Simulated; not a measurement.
# V3PN: one candidate structure

Aim: relax V3PN from this start, structure listed in a database for this formula (Cmcm, No. 63), and see where it ends.

Method: DFT PBE, scalar-relativistic, plane waves, PAW.

**1. The starting structure**

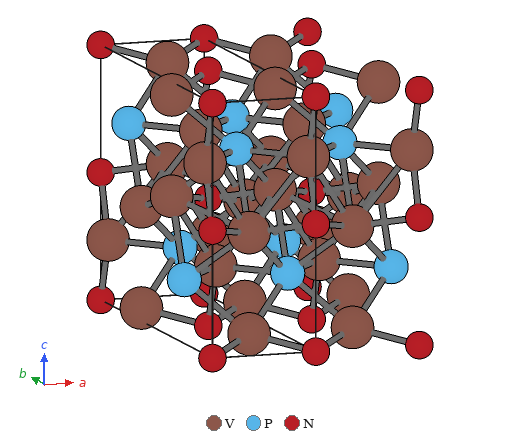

Start, viewed slightly off an axis; vanadium brown, phosphorus blue, nitrogen red. 2×1×1 cells are drawn. Atoms on the faces are drawn again on the opposite ones. The cell drawn here is the conventional one.

Coordinates:

```xyz
10
Lattice="1.5522 -4.8312 0.0000 1.5522 4.8312 0.0000 0.0000 0.0000 7.3525" Properties=species:S:1:pos:R:3 pbc="T T T"
V     1.5522   -4.1871    5.5143
V     1.5522    4.1871    1.8381
V     1.5522   -1.3051    6.9744
V     1.5522    1.3051    0.3781
V     1.5522   -1.3051    4.0543
V     1.5522    1.3051    3.2981
P     1.5522    2.3942    5.5143
P     1.5522   -2.3942    1.8381
N     0.0000    0.0000    0.0000
N     0.0000    0.0000    3.6762
```

**2. Quick check of gap, pressure and forces**

input.yaml

```yaml
crystal:
  lattice:
    - [1.55217547, -4.83119741, 0.0]
    - [1.55217547, 4.83119741, 0.0]
    - [0.0, 0.0, 7.3524632101]
  atoms:
    - { symbol: V, position: [0.93334018, 0.06665983, 0.75], spin: 2.0 }
    - { symbol: V, position: [0.06665983, 0.93334018, 0.25], spin: 2.0 }
    - { symbol: V, position: [0.63507379, 0.36492621, 0.94857734], spin: 2.0 }
    - { symbol: V, position: [0.36492621, 0.63507379, 0.05142266], spin: 2.0 }
    - { symbol: V, position: [0.63507379, 0.36492621, 0.55142266], spin: 2.0 }
    - { symbol: V, position: [0.36492621, 0.63507379, 0.44857734], spin: 2.0 }
    - { symbol: P, position: [0.25221545, 0.74778454, 0.75] }
    - { symbol: P, position: [0.74778454, 0.25221545, 0.25] }
    - { symbol: "N", position: [0.0, 0.0, 0.0] }
    - { symbol: "N", position: [0.0, 0.0, 0.5] }
basis:
  ecutwfc: 420
kpoints:
  mp_grid: { grid: [6, 6, 4] }
hamiltonian:
  xc: pbe
scf:
  occupations: { method: gaussian, width: 0.1 }
  lower_state_search: "off"
output:
  forces: true
  stress: true
  eigenvalues: true
  populations: true
magnetization:
  spin_polarized: true
```

On the command line:

```console
$ dft run input.yaml --threads 1 --pin off --max-ram 2560MiB --backend cpu --events-out ev --progress --plain --runs-dir out
```

The log of the run, cut to the lines that bear on the results:

```text
[...]
SCF converged after 22 iterations
Magnetization: -0.0000 μB (49.0000 up, 49.0000 down)
Absolute magnetization: 0.0000 μB (∫|ρ↑−ρ↓|, with the PAW one-centre terms)
Spin contamination: 0.0000 ħ² per cell (⟨S²⟩ above its minimum at these occupations)
[...]
Free energy (F): -19763.439819 eV
[...]
E sigma→0 (E₀):  -19763.423614 eV
Entropy (-TS):   -0.032410 eV (-3.241 meV/atom)
Fermi energy:    17.381138 eV
[...]
--- Forces (eV/Å), atoms counted from 1 ---
  atom   1  V      0.00000000    -0.05583036     0.00000000
  atom   2  V      0.00000000     0.05583036     0.00000000
  atom   3  V      0.00000000     0.10733875     0.00313956
[...]
  atom   8  P      0.00000000    -0.03653476     0.00000000
[...]
--- Stress (GPa, compression-positive) ---
        1.629978       0.000000       0.000000
        0.000000       2.539755       0.000000
        0.000000       0.000000       2.411320
  P = ⅓ Tr σ = 2.1937 GPa (21.937 kbar)
--- Band table (eV; the first three rows and the last of 78) ---
[...]
--- Löwdin populations: 10 sites ---
  site symbol       q [e]    m [muB]
     0      V     12.5065    -0.0000
     1      V     12.5065    -0.0000
     2      V     12.5282     0.0000
     3      V     12.5282     0.0000
     4      V     12.5282     0.0000
     5      V     12.5282     0.0000
     6      P      5.2154    -0.0000
     7      P      5.2154    -0.0000
     8      N      5.7308    -0.0000
     9      N      5.7308    -0.0000
  spilling = 0.010016 (of n_electrons = 98.000000)
```

Run time: 1.8 min. Hardware: 1 thread of Arm Neoverse V1, shared host; peak memory 0.68 GiB.

By site:

| atom | Löwdin electrons |
| --- | --- |
| V1 | 12.51 |
| V2 | 12.51 |
| V3 | 12.53 |
| V4 | 12.53 |
| V5 | 12.53 |
| V6 | 12.53 |
| P7 | 5.22 |
| P8 | 5.22 |
| N9 | 5.73 |
| N10 | 5.73 |

The Löwdin counts miss 0.98 of the 98 electrons, which the atomic orbitals do not span, so they are no charges.

From the probe: pressure 2.2 GPa, largest force 0.11 eV/Å, gap on this mesh none (metal). The gap decides the next run's mesh: 12×12×6 points.

(Continued in part 2 of 3.)
